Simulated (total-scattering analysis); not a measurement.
# S(Q) of aqueous NaI, 3.0 mol/kg

Aqueous NaI, 3.0 mol/kg at 300 K, in a periodic box of 932 atoms; classical molecular dynamics, Joung-Cheatham ions (J. Phys. Chem. B 112, 9020 (2008)); SPC/E water (Berendsen, Grigera and Straatsma, J. Phys. Chem. 91, 6269 (1987)). The density is 1.28 g/cm³. All curves are averages over 12.5 ps.

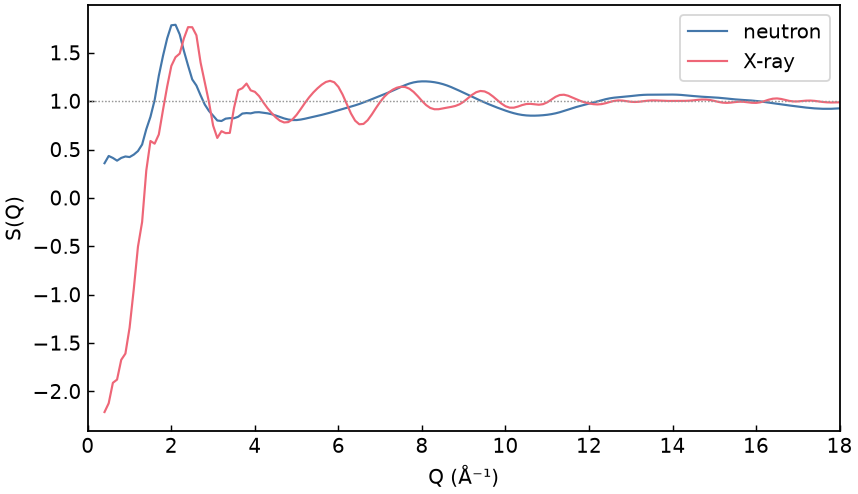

The X-ray curve is highest at Q = 2.45 Å⁻¹ (S ≈ 1.8), the neutron curve at 2.05 Å⁻¹ (S ≈ 1.8). The two differ because they weigh the pairs of atoms differently: O–O counts for 36 % with X-rays (at Q = 0, by the numbers of electrons) and 9 % with neutrons, H–H for 2 % and 46 %. For neutrons all hydrogen is taken as deuterium. The first clear peak of the X-ray curve, at 2.45 Å⁻¹, stands for a repeat length of 2π/Q = 2.56 Å. S(Q) may fall below zero in this (Faber–Ziman) form, because a smooth part from the difference between the atoms, ⟨f²⟩ − ⟨f⟩², is taken off first.

Values given without a source come from calculations.

Cost of the run (LAMMPS, dynamics of 21797 steps in all, Na4H150I4O75, 932 atoms): 74 s of wall time on 1 thread of Arm Neoverse V2, shared host.
